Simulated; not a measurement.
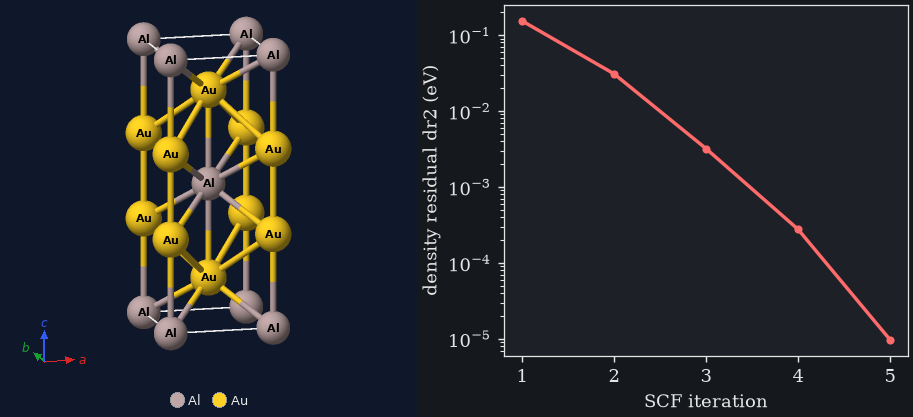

Beside the plot: the structure in its conventional cell.

The plot shows the SCF iterations of a calculation: density residual dr2. The starting density is a sum of atomic densities corrected by a trained network.

AlAu2 (3 atoms in the cell), run with an electronic-structure code.

```
crystal:
  lattice:
    - [-1.671514789, 1.671514789, 4.3990760664]
    - [1.671514789, -1.671514789, 4.3990760664]
    - [1.671514789, 1.671514789, -4.3990760664]
  atoms:
    - { symbol: Al, position: [0.0, 0.0, 0.0] }
    - { symbol: Au, position: [0.6562728, 0.6562728, 0.0] }
    - { symbol: Au, position: [0.3437272, 0.3437272, 0.0] }
  symmetry: { detect: false }
basis:
  ecutwfc: 500
  ecutrho_ratio: 4
  precision: f64
kpoints:
  mp_grid: { grid: [14, 14, 14] }
hamiltonian:
  xc: r2scan
scf:
  occupations: { method: gaussian, width: 0.05 }
  algorithm: density_mixing
  eigensolver: { kind: davidson }
output:
  forces: true
  stress: true
  write_density: true
  write_potential: true
  elf: true
  volumetric_format: npy
```

Launched with:
```bash
dft run input.yaml --threads 4 --pin off --max-ram 9216MiB --backend cpu --events-out ev --progress --plain --runs-dir out
```

How did this run end?

It was still iterating, at step 5, when the time limit ended it. The residual is still falling at the last step (down to 10⁻⁵).

Timing: the run behind this (3 atoms in its input) was stopped at its time limit after 67 s of wall time on 4 threads of Arm Neoverse V2, with a peak memory of 1.4 GiB. The host was shared, so the time is rough. The program was a development build.
